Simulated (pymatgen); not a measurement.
# X-ray powder lines of BaBiO₃

BaBiO₃ in the monoclinic space group C2/m, a = 10.646 Å, b = 6.145 Å, c = 6.191 Å and β = 125.4°. The X-ray powder pattern was calculated from the crystal structure from 10° to 45° for Cu Kα radiation (1.5418 Å) (kinematic theory, neutral, spherical atoms, B factors of 0.7 to 1.5 Å²). Lines under 0.5 % of the strongest are left out.

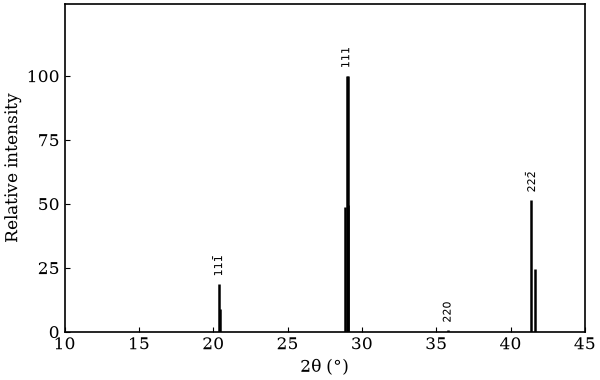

The highest line, (111), stands at 2θ = 29.00° (d = 3.079 Å). The next strongest, (311̄) at 29.06°, reaches 100 % of it. Towards low angles the pattern ends with (111̄) at 20.36°, from planes 4.361 Å apart. h + k is even for every line, because the cell is C-centred.

Measured cost: 1.2 s on 1 thread of Arm Neoverse V2, shared host (pymatgen, X-ray powder pattern, BaBiO3).
